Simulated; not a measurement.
Single-point calculation of Ga₂AsP

Ga₂AsP (8 atoms in the cell), computed with DFT r2SCAN, scalar-relativistic, plane waves, PAW, no spin polarisation.

The structure derives from a Materials Project entry. It belongs to a series of runs on one base structure; here: the relaxed cell repeated 2 times.

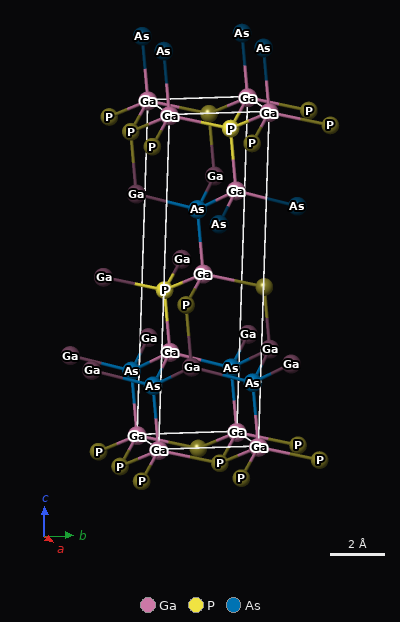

The structure (ball-and-stick view of the cell of the calculation, seen slightly off an axis; neighbours outside the cell are drawn fainter). An atom can appear more than once, as a periodic image.

**Summary**

- outcome: converged
- space group (tolerance 0.01 Å): R3m (160)
- electrons treated: 92
- free energy: −26412.4073 eV
- Fermi energy: 8.234 eV
- gap on the k-point mesh: 1.46 eV
- pressure: 0.00 GPa
- largest force (length of the vector): 0.002 eV/Å
- hardware: 2 threads of AMD EPYC (Zen 5), 32 GiB of memory available, shared host
- wall time: 93 s (CPU time 3.1 min)
- peak memory: 2.7 GiB

Warnings of the run: the k-point mesh lowers the symmetry that the run can use.

**Input file**
```yaml
crystal:
  lattice:
    - [1.9648289016, -3.4031834858, 0.0]
    - [3.9296578033, 0.0, 0.0]
    - [1.9648289016, -1.1343944953, 12.841003154]
  atoms:
    - { symbol: Ga, position: [0.5011936681, 0.5011936681, 0.4964189958] }
    - { symbol: Ga, position: [0.0011936681, 0.0011936681, 0.9964189958] }
    - { symbol: Ga, position: [0.748761456, 0.748761456, 0.7537156321] }
    - { symbol: Ga, position: [0.248761456, 0.248761456, 0.2537156321] }
    - { symbol: P, position: [0.6874747925, 0.6874747925, 0.9375756225] }
    - { symbol: P, position: [0.1874747925, 0.1874747925, 0.4375756225] }
    - { symbol: As, position: [0.9375700885, 0.9375700885, 0.1872897345] }
    - { symbol: As, position: [0.4375700885, 0.4375700885, 0.6872897345] }
basis:
  ecutwfc: 500
kpoints:
  mp_grid: { grid: [12, 12, 8] }
hamiltonian:
  xc: r2scan
scf:
  occupations: { method: gaussian, width: 0.05 }
output:
  forces: true
  stress: true
  eigenvalues: true
  write_density: true
  write_potential: true
  elf: true
  volumetric_format: npy
```

Command:
```bash
dft run input.yaml --threads 2 --pin off --max-ram 5120MiB --backend cpu --events-out ev --progress --plain --runs-dir out
```

**What the program printed**
```
Warning: crystal.symmetry: narrowed to the stabiliser of the k-point mesh — unitary ops 12 → 4; excluded 8 operations that carry a point of the 12×12×8 mesh (shift [0, 0, 0]) off the mesh (the run samples exactly the mesh kpoints.mp_grid names, as under crystal.symmetry.detect: false, and its converged state has the mesh's symmetry, not the crystal's; ε∞, the Born charges and the force constants of a linear response (`dielectric:` by the response, `phonons.method: dfpt`) are averaged over those of the crystal's operations that the state keeps within a tolerance, where `mesh_tensors`, `unaveraged_element` or `gamma_mean_max_change_ev_ang2` stands beside them; a row that `dielectric.field_direction` solves alone is averaged likewise, with nothing beside; a Γ-centred mesh of equal divisions is mapped onto itself by every operation and keeps the whole group, as does a half-shifted one under kpoints.further_shifts: images)
Engine: dft, x86_64-unknown-linux-gnu
Pseudopotentials: kind: paw
Pseudopotential: Ga, paw, valence charge 13, recommended cutoff 500 eV (meta_gga), Ga.paw
Pseudopotential: P, paw, valence charge 5, recommended cutoff 500 eV (meta_gga), P.paw
Pseudopotential: As, paw, valence charge 15, recommended cutoff 500 eV (meta_gga), As.paw
Functional definition: r2SCAN
  parameter k0 = 0.174
  parameter k1 = 0.065
  parameter a1 = 4.9479
  exchange = r2scan_x(k0 = k0, k1 = k1, a1 = a1)
  correlation = r2scan_c
Crystal: 8 atoms, lattice volume = 171.727 Å³
Basis set: ecut = 500 eV, 4301 PW (Γ), exchange–correlation on 120×120×384 points (64 copies of the dense FFT grid, shifted against one another)
Bands: 56, of which v1, the nominal top of the filled ones, is band 46 counted from 1 (45 counted from 0)
Symmetry: 4 space group operations
k-points: 320 of 1152 (time reversal used)
Non-local potential: Ga, projectors of the file, l = 0: 2, l = 1: 2, l = 2: 3, l = 3: 1
Non-local potential: P, projectors of the file, l = 0: 2, l = 1: 2, l = 2: 2
Non-local potential: As, projectors of the file, l = 0: 2, l = 1: 2, l = 2: 3, l = 3: 1
PAW form: soft (Blöchl's): semilocal exchange-correlation on the pseudo side does not see the compensation charge
PAW frozen core: Ga, regenerated for the run's functional (the file was generated under x = pbe(κ = 0.804, μ = 0.2195149727645171), c = pbe(β = 0.06672455060314922))
PAW frozen core: P, regenerated for the run's functional (the file was generated under x = pbe(κ = 0.804, μ = 0.2195149727645171), c = pbe(β = 0.06672455060314922))
PAW frozen core: As, regenerated for the run's functional (the file was generated under x = pbe(κ = 0.804, μ = 0.2195149727645171), c = pbe(β = 0.06672455060314922))
PAW one-centre angular grid: Ga, 590 points (default); XC on 160 Gauss nodes
PAW one-centre angular grid: P, 302 points (default); XC on 160 Gauss nodes
PAW one-centre angular grid: As, 590 points (default); XC on 160 Gauss nodes
Initial density: superposition of atomic densities (neutral atoms: chi_scale 0, normalization atom), corrected by the library's trained network
Initial wavefunctions: pseudopotential atomic-orbital guess
Functional: x = r2scan, c = r2scan; τ floored in thin density (d = 2e-4 eV/Å³)
SCF iter   1: F=—  HF=-26412.377975 eV  |F-HF|=—  |Δ(HF+E_count)|=         —  Δρ=8.51e-3  dr2=7.44e-2  dr2_τ=2.25e-2  ethr=1.77e-3  ⟨swp⟩=6.8  Hψ=71868  notcnv=0  defer=79
preconditioner: auto → Resta (q_TF=auto, 2.459 Å⁻¹)  ε∞=3.5  [insulator: Δε(μ)=1.465 eV  Ē_g=15.079 eV  σ=0.050 eV  W_gap=1.00  n_scr=46 (ndim 8)  ℏωp=24.0 eV  f_vac=0.044  D(μ)=0.00/eV (n_scr^D=0)  ε∞_Penn≈3.5]
SCF iter   2: F=—  HF=-26412.408875 eV  |F-HF|=—  |Δ(HF+E_count)|=   3.09e-2  Δρ=1.96e-3  dr2=5.30e-3  dr2_τ=3.25e-4  ethr=8.09e-5  ⟨swp⟩=2.9  Hψ=38636  notcnv=0  defer=1262
SCF iter   3: F=—  HF=-26412.407021 eV  |F-HF|=—  |Δ(HF+E_count)|=   1.85e-3  Δρ=1.83e-3  dr2=2.75e-3  dr2_τ=3.55e-5  ethr=5.76e-6  ⟨swp⟩=2.0  Hψ=28178  notcnv=0  defer=1262
SCF iter   4: F=—  HF=-26412.407338 eV  |F-HF|=—  |Δ(HF+E_count)|=   3.17e-4  Δρ=3.60e-4  dr2=1.94e-4  dr2_τ=3.23e-6  ethr=2.99e-6  ⟨swp⟩=2.5  Hψ=29520  notcnv=0  defer=1262
SCF iter   5: F=—  HF=-26412.407342 eV  |F-HF|=—  |Δ(HF+E_count)|=   3.81e-6  Δρ=9.26e-5  dr2=1.74e-5  dr2_τ=4.46e-7  ethr=2.11e-7  ⟨swp⟩=2.0  Hψ=31390  notcnv=0  defer=1262
SCF iter   6: F=—  HF=-26412.407280 eV  |F-HF|=—  |Δ(HF+E_count)|=   6.20e-5  Δρ=3.94e-5  dr2=3.79e-6  dr2_τ=8.08e-8  ethr=1.89e-8  ⟨swp⟩=2.0  Hψ=31391  notcnv=0  defer=1262
SCF iter   7: F=—  HF=-26412.407282 eV  |F-HF|=—  |Δ(HF+E_count)|=   2.04e-6  Δρ=7.14e-6  dr2=1.22e-7  dr2_τ=2.92e-9  ethr=4.12e-9  ⟨swp⟩=2.0  Hψ=21778  notcnv=0  defer=1262
SCF iter   8: F=-26412.407282 eV  HF=-26412.407282 eV  |F-HF|=4.67e-8  |Δ(HF+E_count)|=   5.81e-8  Δρ=3.54e-6  dr2=2.25e-8  dr2_τ=5.54e-10  ethr=1.09e-10  ⟨swp⟩=15.9  Hψ=135678  notcnv=0
SCF 1 converged in 8 iterations: F = -26412.407282 eV  dr2 = 2.25e-8
  greatest PAW one-centre occupation: 0.999 electrons in one spin orbital (limit 2), on the As atom at site 7 (counted from 0), in its partial waves of l = 2
SCF converged after 8 iterations
Free energy (F): -26412.407282 eV
Harris-Foulkes:  -26412.407282 eV  (|F-HF|=4.67e-8)
Internal energy: -26412.407282 eV  (E = F + TS)
E sigma→0 (E₀):  -26412.407282 eV
Fermi energy:    8.234269 eV
--- Per-component energies (eV) ---
  E_band       = -803.927635
  E_kinetic    = 807.577091
  E_local      = -12788.149434  (includes V_loc(G=0)·N_el)
  E_nonlocal   = 434.946639
  E_hartree    = 6264.640492
  E_xc         = -514.989109
  E_vxc        = -537.209325  (∫ρ·V_xc dr)
  E_paw        = -12863.704025  (= ΣΔE_a)
  E_vpaw       = -1277.415891  (= ΣTr[D̂ρ^β])
  E_aug_tail   = -0.000187  (compensation charges beyond the density's cutoff)
  E_vtau       = 27.045107  (kinetic-family band-sum trace: ∫τ·v_τ [+ j·A + Jᵃ·Aᵃ] dr)
  E_ewald      = -7747.019970
  E_core_change = -5.708779  (= ΣΔE_core)
  E_smearing   = -0.000000  (= −TS)
  E_closure    = 0.000000  (closes the sum)
  Σ components = -26412.407282   (vs F -26412.407282, Δ=0.00e0)
--- Forces (eV/Å), atoms counted from 1 ---
  atom   1  Ga    -0.00000004     0.00000002    -0.00070124
  atom   2  Ga    -0.00000004     0.00000002    -0.00070124
  atom   3  Ga    -0.00000004     0.00000002    -0.00183353
  atom   4  Ga    -0.00000004     0.00000002    -0.00183353
  atom   5  P      0.00000154    -0.00000089     0.00130584
  atom   6  P      0.00000154    -0.00000089     0.00130584
  atom   7  As     0.00000053    -0.00000030     0.00123619
  atom   8  As     0.00000053    -0.00000030     0.00123619
  max |Σ_I F_I| component: 1.45e-5 eV/Å
--- Stress (GPa, compression-positive) ---
       -0.001239      -0.000002      -0.000003
       -0.000002      -0.001241       0.000002
       -0.000003       0.000002       0.007520
  P = ⅓ Tr σ = 0.0017 GPa (0.017 kbar)
--- Band table (eV; the first three rows and the last of 320) ---
  k-point 0: bands = ["-28.1632", "-28.1632", "-28.1604", "-28.1604", "-28.1604", "-28.1604", "-28.1477", "-28.1477", "-28.1477", "-28.1477", "-7.8326", "-7.8240", "-7.7630", "-7.7630", "-7.7615", "-7.7615", "-7.6814", "-7.6814", "-7.6790", "-7.6790", "-7.6740", "-7.6569", "-7.6070", "-7.6070", "-7.6035", "-7.6035", "-7.5202", "-7.5202", "-7.5195", "-7.5195", "-5.6874", "-5.0380", "-4.7821", "-3.6771", "0.5926", "3.1933", "3.4767", "6.1590", "6.1590", "6.4124", "6.4124", "7.0316", "7.0316", "7.3913", "7.5019", "7.5019", "8.9655", "9.1829", "9.3463", "9.8442", "11.4719", "11.4719", "11.5634", "12.1691", "12.1691", "12.4750"]
  k-point 1: bands = ["-28.1632", "-28.1632", "-28.1604", "-28.1604", "-28.1604", "-28.1604", "-28.1477", "-28.1477", "-28.1477", "-28.1477", "-7.8323", "-7.8244", "-7.7630", "-7.7630", "-7.7616", "-7.7616", "-7.6813", "-7.6813", "-7.6791", "-7.6791", "-7.6733", "-7.6576", "-7.6069", "-7.6069", "-7.6037", "-7.6037", "-7.5202", "-7.5202", "-7.5196", "-7.5196", "-5.6748", "-5.1217", "-4.6840", "-3.7111", "0.6510", "2.7849", "3.9104", "6.1657", "6.1657", "6.3971", "6.3971", "7.0543", "7.0543", "7.2019", "7.4859", "7.4859", "9.0201", "9.2771", "9.3272", "9.8624", "11.4969", "11.4969", "11.5809", "12.1403", "12.1403", "12.4817"]
  k-point 2: bands = ["-28.1632", "-28.1632", "-28.1604", "-28.1604", "-28.1604", "-28.1604", "-28.1477", "-28.1477", "-28.1477", "-28.1477", "-7.8314", "-7.8254", "-7.7628", "-7.7628", "-7.7617", "-7.7617", "-7.6811", "-7.6811", "-7.6794", "-7.6794", "-7.6715", "-7.6594", "-7.6065", "-7.6065", "-7.6040", "-7.6040", "-7.5202", "-7.5202", "-7.5197", "-7.5197", "-5.6371", "-5.2558", "-4.5081", "-3.8074", "0.8203", "2.2941", "4.4773", "6.1857", "6.1857", "6.3582", "6.3582", "6.7638", "7.1148", "7.1148", "7.4402", "7.4402", "9.0732", "9.2803", "9.5277", "9.9015", "11.5685", "11.5685", "11.6514", "12.0597", "12.0597", "12.5012"]
  k-point 319: bands = ["-28.1624", "-28.1624", "-28.1605", "-28.1605", "-28.1595", "-28.1595", "-28.1479", "-28.1479", "-28.1465", "-28.1465", "-7.8601", "-7.8601", "-7.7959", "-7.7959", "-7.7343", "-7.7343", "-7.6991", "-7.6991", "-7.6707", "-7.6707", "-7.6679", "-7.6679", "-7.5943", "-7.5943", "-7.5752", "-7.5752", "-7.5359", "-7.5359", "-7.5130", "-7.5130", "-3.6297", "-3.6297", "-3.0024", "-3.0024", "0.7004", "0.7004", "0.8538", "0.8538", "4.1770", "4.1770", "4.7663", "4.7663", "5.2187", "5.2187", "5.9721", "5.9721", "9.4568", "9.4568", "10.1047", "10.1047", "10.5017", "10.5017", "12.1954", "12.1954", "13.1181", "13.1181"]
```

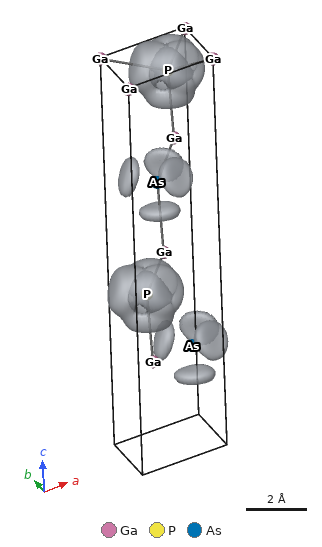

Isosurface of the electron localisation function at 0.7 (grey), seen slightly off an axis. Only the valence region is drawn (cores and ρ < 0.01 e/Å³ removed). Sticks mark near contacts. The outline is the calculation cell. Values along the shortest contacts: Ga–P (2.36 Å): the ELF is about 0.80 at the midpoint. Core electrons are frozen (PAW), so the fields are smoothed inside the atomic spheres.

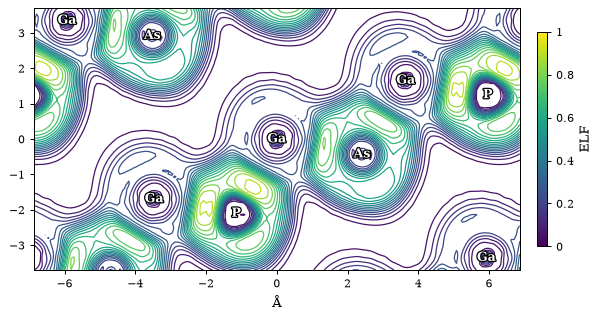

Electron localisation function on the (11̄0) plane of the calculation cell. Ga–P (2.36 Å): the ELF is about 0.80 at the midpoint. Ga–As (2.42 Å): the ELF peaks at about 0.80 between the atoms, which marks a shared electron pair.

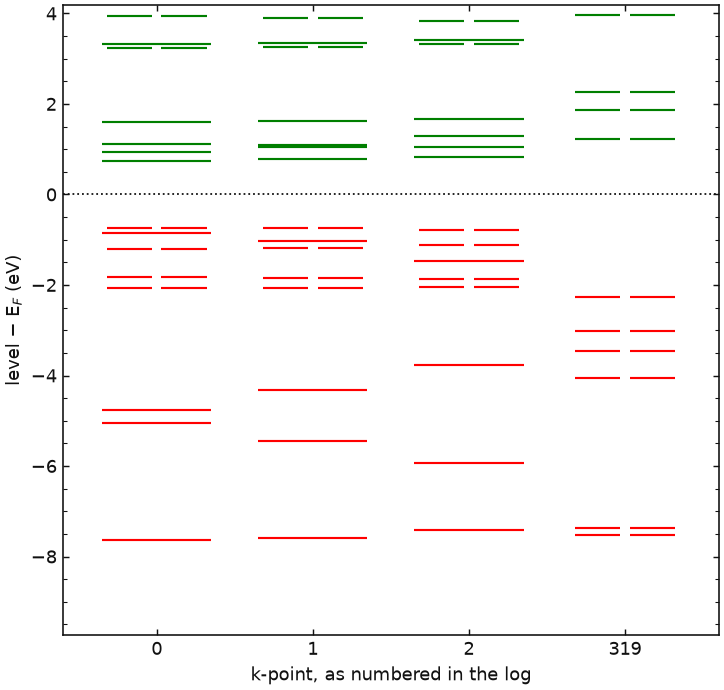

Kohn–Sham levels near the Fermi level (dotted) at the few k-points that the log prints; levels within 0.02 eV of each other stand side by side. Among these points the highest filled and lowest empty levels are 1.46 eV apart, which is the gap on the mesh.
